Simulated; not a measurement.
**Pt_Al in Al2O3 (R-3c): charge-transition levels and formation energies**

Charge states of Pt_Al in Al2O3 (R-3c), set against the band edges. Model: a cell of 80 host atoms with 1 Al taken out and 1 Pt put in.

Program: an electronic-structure code. Level of theory: place-levels on PBEsol runs: charge-transition levels and formation energies with image-charge correction and potential alignment at the atomic sites; PAW set soft_1. Results are calculated unless marked as measured.

Experimental background.

“Multi-petahertz electron interference in Cr:Al2O3 solid-state material” (2018, pmc:5906618) quotes from earlier work for Al2O3, alpha (corundum) (high-purity reference sample): band gap (optical band gap of host from absorption) 8.7 eV [literature value quoted for a high-purity sample; optical absorption edge, temperature …].

Most raw output is cut from this account.

### 1. The structure

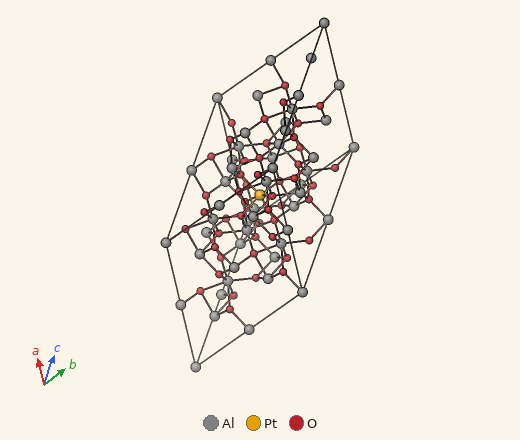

The starting structure, seen from a free direction (aluminium grey, platinum orange, oxygen red). Bonds to atoms that aren't drawn are left out. Some periodic images of atoms are drawn too.

The cell holds 80 atoms: 31 Al, 1 Pt and 48 O. Cell: a = 10.278 Å, b = 10.278 Å, c = 10.278 Å, α = 55.3°, β = 55.3°, γ = 55.3°. It derives from Al2O3 (space group R-3c). Nearest the centre at fractional (0.426, 0.426, 0.426): Pt2 at 0.00 Å, O49 at 1.86 Å, O20 at 1.86 Å, O26 at 1.86 Å, O47 at 1.97 Å, O25 at 1.97 Å, O18 at 1.97 Å, Al1 at 2.66 Å.

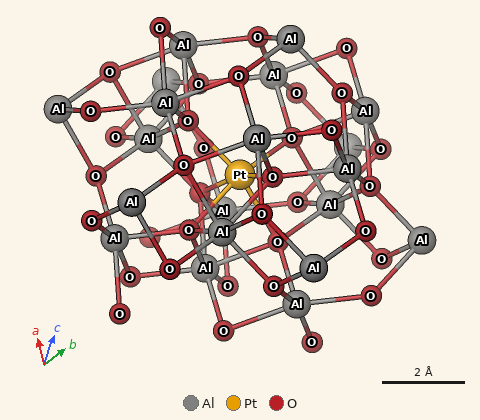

The atoms within 5 Å of the centre.

Structure file:

Known beforehand: the electronic dielectric constant, (3.29, 3.29, 3.26), and the static one, (9.66, 9.66, 11.75), from a response run on this crystal (DFPT, PBEsol) at that run's own cell.

The cell's shortest repeat is 9.5 Å.

### 2. Charge states

A transition level is the Fermi level at which two charge states cost the same, so each charge needs its own total energy, at its own relaxed structure.

Random displacements of about 0.05 Å break the site symmetry at the start, so that the relaxation can reach a distorted minimum if there is one. Forces are taken at one point at (¼, ¼, ¼). The cell holds 1 electron more than the neutral one, with a uniform background that keeps it neutral on the whole.

The sampling was tested on the host first: at the k-points planned (1x1x1 shifted 0.25 0.25 0.25) its energy lies 0.004 eV an atom from the dense-mesh value, under the bound of 0.02 eV set for this test; that bounds the host's error, not the defect's.

One of the inputs; charge, spin and start change from state to state.

File qm1.relax/input.yaml:

```yaml
crystal:
  lattice:
    - [2.38665266, 1.37793456, 4.33762254]
    - [-2.38665266, 1.37793456, 4.33762254]
    - [0.0, -2.75586912, 4.33762254]
  atoms:
    - { symbol: Al, position: [0.6479532, 0.6479532, 0.6479532] }
    - { symbol: Al, position: [0.8520468, 0.8520468, 0.8520468] }
    - { symbol: Al, position: [0.1479532, 0.1479532, 0.1479532] }
    - { symbol: Al, position: [0.3520468, 0.3520468, 0.3520468] }
    - { symbol: O, position: [0.44416831, 0.05583169, 0.75] }
    - { symbol: O, position: [0.94416831, 0.25, 0.55583169] }
    - { symbol: O, position: [0.05583169, 0.75, 0.44416831] }
    - { symbol: O, position: [0.75, 0.44416831, 0.05583169] }
    - { symbol: O, position: [0.25, 0.55583169, 0.94416831] }
    - { symbol: O, position: [0.55583169, 0.94416831, 0.25] }
  supercell: [2, 2, 2]
  defects: [{ substitution: { at: 1, symbol: Pt } }]
total_charge: -1
basis:
  ecutwfc: 420
  xc_grid: 2
hamiltonian:
  xc: pbesol
  pseudopotentials: { kind: paw, paw: { folder: soft_1 }, xc_functional: pbe }
kpoints:
  mp_grid: { grid: [1, 1, 1], shift: [0.25, 0.25, 0.25] }
scf:
  occupations: { method: fixed }
  max_iter: 80
output:
  forces: true
  charged_corrections: { epsilon: [3.29, 3.29, 3.26], static_epsilon: [9.66, 9.66, 11.75] }
relax:
  f_tol: 0.02
  max_steps: 80
  random_displacement: { amplitude: 0.05, seed: 5318 }
checkpoint:
  write: "../qm1.relax.run"
  compress: false
  write_wavefunctions: true
  write_every: 100000
```

On the command line:

```sh
$ dft run input.yaml --threads 4 --pin off --max-ram 7536MiB --backend cpu --events-out ev --progress --plain --runs-dir out
```

The relaxed structure is kept and the sampling changed to a 2×2×2 shifted mesh.

The run of this state that the levels use, under PBEsol:

File qm1.point/input.yaml:

```yaml
crystal:
  checkpoint: "../qm1.relax.run"
  host: checkpoint
total_charge: -1
basis:
  ecutwfc: 420
  xc_grid: 2
hamiltonian:
  xc: pbesol
  pseudopotentials: { kind: paw, paw: { folder: soft_1 }, xc_functional: pbe }
kpoints:
  mp_grid: { grid: [2, 2, 2], shift: [0.5, 0.5, 0.5] }
scf:
  occupations: { method: fermi_dirac, width: 0.01 }
  max_iter: 80
output:
  forces: true
  eigenvalues: true
  charged_corrections:
    epsilon: [3.29, 3.29, 3.26]
    static_epsilon: [9.66, 9.66, 11.75]
    defect_position: [0.426023, 0.426023, 0.426023]
  eigenstates: { localisation: true }
  populations: true
  band_densities: [{ bands: [v1, v1] }, { bands: [c1, c1] }]
  write_density: true
  write_potential: true
  volumetric_format: npy
checkpoint:
  read: "../qm1.relax.run"
  write: "../qm1.point.run"
  compress: false
  write_wavefunctions: false
  write_every: 100000
```

Relaxations under PBEsol at one point at (¼, ¼, ¼); times on 4 threads of Arm Neoverse V1, shared host:

```
charge  moment (μB)  occupations    outcome  steps  largest displacement against the far atoms (Å)     time
    −1            0        fixed  converged     13                                            0.52  2.2 min
     0            1        fixed  converged      9                                            0.27  2.8 min
    +1            0        fixed  converged      5                                            0.12     47 s
    +1            2        fixed  converged     10                                            0.26  3.6 min
    −1            2        fixed  converged      6                                            0.27  1.9 min
```

Single points under PBEsol at a 2×2×2 shifted mesh; times on 4 threads of Arm Neoverse V1, shared host:

```
charge  moment (μB)  occupations    outcome     time
    −1            0  fermi-dirac  converged     64 s
     0            1  fermi-dirac  converged  2.1 min
    +1            0  fermi-dirac  converged     36 s
    +1            2  fermi-dirac  converged  2.3 min
    −1            2  fermi-dirac  converged     77 s
```

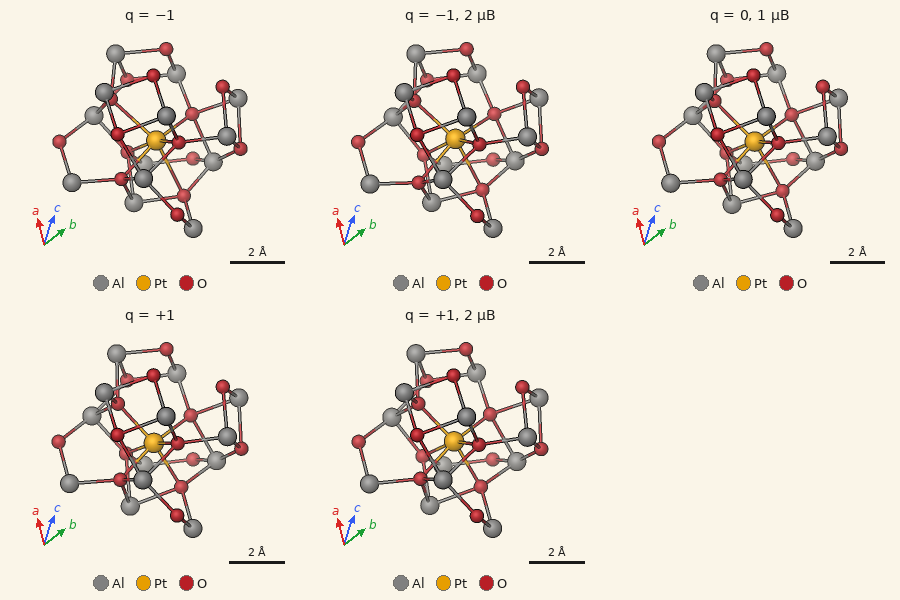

The structures near the centre after relaxation with PBEsol, by charge.

Distances (Å) from Pt2 to the nearest atoms after relaxation with PBEsol:

```
charge  moment (μB)      1.      2.      3.      4.      5.      6.
    −1            0  O 1.99  O 1.99  O 2.07  O 2.07  O 2.30  O 2.45
    −1            2  O 2.09  O 2.09  O 2.09  O 2.23  O 2.23  O 2.23
     0            1  O 2.00  O 2.00  O 2.04  O 2.04  O 2.14  O 2.21
    +1            0  O 1.99  O 1.99  O 1.99  O 2.00  O 2.00  O 2.00
    +1            2  O 1.94  O 1.94  O 2.00  O 2.02  O 2.12  O 2.20
```

### 3. place-levels, PBEsol

A charged cell interacts with its images and the background, and its potential has another zero than the host's. place-levels removes the first by a point-charge model, screened by the static dielectric constant since the ions have relaxed around the charge, and the second by comparing potentials at atoms far from the defect.

The host is a run of the defect-free crystal in the same cutoffs, grids and k-points, so that basis and sampling errors cancel in part in the differences. The host is run in a cell of 10 atoms on a matching mesh. Its band edges are searched through the zone by a band path, so the gap is smaller than, or equal to, that on the mesh. Chemical potentials are energies per atom of Al (fcc) and Pt (fcc), run with the same functional and cutoff.

File levels.point.yaml:

```yaml
host:
  run: host.point.run
states: [qm1.point.run, q0_M1.point.run, qp1.point.run, qp1_M2.point.run, qm1_M2.point.run]
geometry_from:
  qm1.point.run: qm1.relax.run
  q0_M1.point.run: q0_M1.relax.run
  qp1.point.run: qp1.relax.run
  qp1_M2.point.run: qp1_M2.relax.run
  qm1_M2.point.run: qm1_M2.relax.run
  host.point.run: host.relax.run
chemical_potentials:
  Al:
    energy: -524.554572
    dataset: <sha256 of the dataset>
  Pt:
    energy: -12385.388037
    dataset: "<sha256 of the dataset>"
epsilon: [3.29, 3.29, 3.26]
static_epsilon: [9.66, 9.66, 11.75]
vertical:
  - { from: qm1.point.run, to: qm1.point_neutral.run }
  - { from: qp1.point.run, to: qp1.point_neutral.run }
  - { from: qp1_M2.point.run, to: qp1_M2.point_neutral.run }
  - { from: qm1_M2.point.run, to: qm1_M2.point_neutral.run }
```

On the command line:

```sh
$ dft place-levels levels.point.yaml -- --threads 4 --pin off --max-ram 7536MiB
```

Wall time 0.64 s (4 threads of Arm Neoverse V1, shared host).

Levels between the charges placed, in eV above the valence top:

```
        gap (eV)  (+1/0)  (0/−1)
PBEsol      6.04    3.23    3.99
```

Corrections by state:

```
charge  moment (μB)  image terms and alignment (eV)  band filling (eV)                                ε used  over the lowest of its charge, as the program ranks them, band filling apart (eV)
    +1          0.0                           0.587                  -  principal values (9.66, 9.66, 11.75)                                                                              0.000
     0          1.0                           0.000                  -                                     -                                                                              0.000
    −1          2.0                          -0.113                  -  principal values (9.66, 9.66, 11.75)                                                                              0.000
    +1          2.0                           0.575                  -  principal values (9.66, 9.66, 11.75)                                                                              2.704
    −1          0.0                          -0.115                  -  principal values (9.66, 9.66, 11.75)                                                                              0.121
```

The charged structures listed were also run neutral, and place-levels reads from each pair, by the potential or the spins, how wide the charge is by which they differ; that can be the carrier of either run.

```
charge  rms radius (Å)  spread where it is widest against the cell (Å)  wide from (Å)  reading
    +1             1.9                                            1.11           1.36   narrow
    −1             2.0                                            1.18           1.36   narrow
```

The neutral runs of these pairs need not share the spin of the lowest neutral state, and very wide values only mean spread over the cell.

From the program's caveats on the states, each cut to its opening words:

- charge 0 (1 μB), −1 (2 μB), +1 (2 μB): its displacements don't fall off away from the defect: farther atoms stand 0.01 Å off the host's places
- charge −1 (2 μB): its alignment with the host at atomic sites is doubtful: the mean over the far sites moves by -0.0589 eV from their farther parts to their nearer, more than [...]
- charge +1 (2 μB): its moments are held at its close (magnetization.spin_locking), by a field of 1.052 eV a Bohr magneton, and its energy and levels are of the state that this [...]
- charge −1: it parts from the run at its places by a charge that spreads by about 1.6 Å along one vector (1.4 Å or more is wide), by its potential at epsilon [3.29, 3.29, [...]
- charge −1: its alignment with the host at atomic sites is doubtful: the mean over the far sites moves by -0.0591 eV from their farther parts to their nearer, more than [...]
- charge −1: its displacements don't fall off away from the defect: farther atoms stand 0.02 Å off the host's places

The host's formation energy from the elements is -3.093 eV per atom; it sets how far the chemical potentials can move.

Limit set by the element alone; other compounds of these elements are not counted. Chemical potentials from the elements' reference states: Al 0.00 eV, O -5.15 eV, Pt 0.00 eV. Formation energies (Al-rich), with the Fermi level at the valence top and at the conduction bottom (gap 6.04 eV):

```
charge  at valence top (eV)  at conduction bottom (eV)  correction included (eV)
    +1                 5.75                      11.79                      0.59
     0                 8.98                       8.98                      0.00
    −1                12.96                       6.92                     -0.11
```

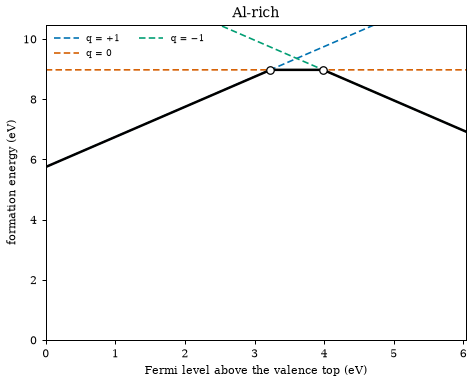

Formation energy against Fermi level; the thick line follows the lowest charge state and circles mark the transition levels.

Limit set by the element alone; other compounds of these elements are not counted. Chemical potentials from the elements' reference states: O 0.00 eV, Al -7.73 eV, Pt 0.00 eV. Formation energy by charge state (O-rich; gap 6.04 eV):

```
charge  at valence top (eV)  at conduction bottom (eV)  correction included (eV)
    +1                -1.98                       4.05                      0.59
     0                 1.24                       1.24                      0.00
    −1                 5.23                      -0.81                     -0.11
```

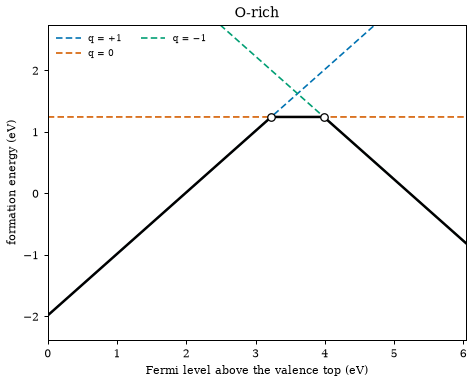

Formation energy against Fermi level; the thick line follows the lowest charge state and circles mark the transition levels.

The charge transition levels (eV, zero at the valence-band top of the host):

```
       conduction bottom  valence top
Pt_Al               6.04         0.00
```

```
        level  energy (eV)
Pt_Al  (+1/0)         3.23
Pt_Al  (0/−1)         3.99
```

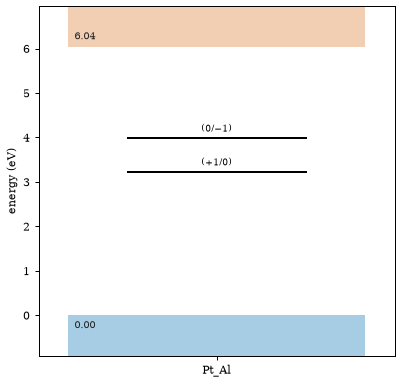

Charge transition levels. Shaded: valence and conduction bands.

### 4. The same at the relaxations' own k-points

The relaxations' own energies give the levels at their sampling, for comparison.

File levels.relax_mesh.yaml:

```yaml
host:
  run: host.relax.run
states: [qm1.relax.run, q0_M1.relax.run, qp1.relax.run, qp1_M2.relax.run, qm1_M2.relax.run]
chemical_potentials:
  Al:
    energy: -524.554572
    dataset: <sha256 of the dataset>
  Pt:
    energy: -12385.388037
    dataset: "<sha256 of the dataset>"
```

On the command line:

```sh
$ dft place-levels levels.relax_mesh.yaml -- --threads 4 --pin off --max-ram 7536MiB
```

The job ended after 0.18 s (4 threads).

Levels between neighbouring charges, in eV above the valence top:

```
                        gap (eV)  (+1/0)  (0/−1)
one point at (¼, ¼, ¼)      6.04    3.23    3.99
  a 2×2×2 shifted mesh      6.04    3.23    3.99
```

Going from one point at (¼, ¼, ¼) to a 2×2×2 shifted mesh moves the levels that carry no band-filling term by up to 0.01 eV and formation energies against the elements by up to 0.03 eV.

### 5. Outcome

```yaml
gap_of_the_host: 6.04 eV (PBEsol)
level_plus_1_over_0: 3.23 eV above the valence top
level_0_minus_1: 3.99 eV above the valence top
lowest_of_the_charges_placed_just_above_the_valence_top_0p02_ev: +1
lowest_of_the_charges_placed_just_below_the_conduction_bottom_0p02_ev: −1
lowest_formation_energy_at_mid_gap_of_the_charges_run_al_rich: 8.77 eV
lowest_formation_energy_at_mid_gap_of_the_charges_run_o_rich: 1.04 eV
```

**Reading.** Of the charges placed (−1, 0 and +1), the lowest changes at 3.23 eV (+1/0) and 3.99 eV (0/−1) above the valence top, in a gap of 6.04 eV. Charges above +1 and below −1 were not placed, so these runs say nothing of levels that involve them. States placed: +1 at 0 μB and 2 μB; 0 at 1 μB; −1 at 2 μB and 0 μB. Other spin states or structures, where not listed, weren't placed. Pt is taken at its element; compounds, which aren't counted here, bound the chemical potentials and would shift these formation energies. Going from one point at (¼, ¼, ¼) to a 2×2×2 shifted mesh moves the levels that carry no band-filling term by up to 0.01 eV and formation energies against the elements by up to 0.03 eV. The program doubts the alignment of potentials for at least one state, a sign that the cell is small. What this leaves open: PBEsol makes the gap too small and tends to spread out bound carriers; where a gas molecule sets a chemical potential or the host's formation energy, its binding is uncorrected; spin–orbit coupling, which can matter with heavy atoms, is left out.

Calculation against experiment:

```
                                                                                                 quantity  measured           PBEsol
band gap (least gap of the host; the measured gap is an optical one, which needn't be the least gap) (eV)       8.7  6.04 (-2.66 eV)
```

Measured values from pmc:5906618 (2018).

Verdict: The band gap is off by -2.66 eV: a clear miss. Local and semilocal functionals usually give gaps below the measured ones. An optical gap can lie under the band gap by the exciton's binding. Zero-point and thermal motion shift the measured gap.

[Logs are printed without paths, hosts, clocks, repeated set-up lines and the standing remarks that a program may print on its own settings, such as how far it seeks lower states.]

[Hosts, paths, dates, database ids (printed as entryN), source tags and the programs' standing remarks are cut or masked in the printed files.]

[Where a table of states has a column of steps, it counts the stored structures, which are thinned; the runs took as many ionic steps or more.]

[A defect's name tells the site on which it was built; relaxed atoms can leave that site.]

[For some hosts the program warned that the k-mesh of the response run may be too coarse for force constants and the static dielectric constant; such warnings are not shown here.]
